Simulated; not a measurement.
# InSe: electron bands, by element

Two layers of InSe; a = 4.000 Å in the plane. Calculated with the PBE functional and spin–orbit coupling (a plane-wave cutoff of 650 eV and 12 × 12 × 1 k-points). The size of the dots shows how much of each state lies on each element, as shares of the weight projected on atoms.

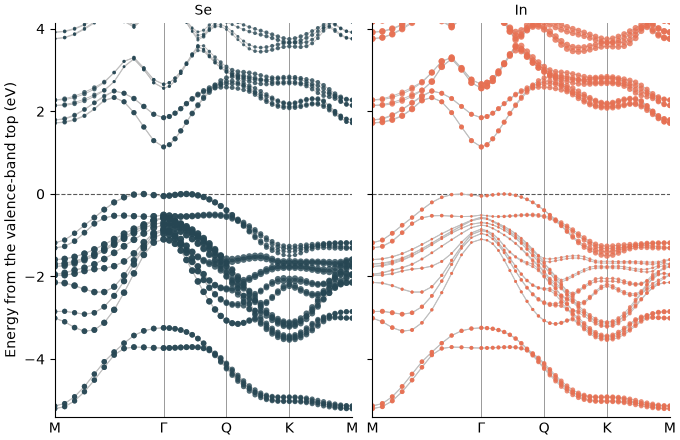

At the valence-band top, between Γ and Q (about 36 % of the way from Γ), 78 % of the weight lies on Se and 22 % on In. At the conduction-band bottom, at Γ, 53 % of the weight lies on In and 47 % on Se. On the lines shown, the highest filled state is between Γ and Q (about 36 % of the way from Γ), the lowest empty one at Γ. That makes an indirect gap of 1.14 eV. Vertical transitions start at 1.19 eV, at Γ. Another maximum, between Γ and M (about 18 % of the way from Γ), lies only 2 meV lower. Gaps from PBE tend to fall short of measured ones, often by a third or more.

Measured cost: 22 min on 4 threads of Arm Neoverse V1, shared host (SCF, fields at the nuclei and bands, PBE+D3(BJ), spin-orbit, InSe, 8 atoms, k-mesh 12×12×1, cutoff 650 eV).
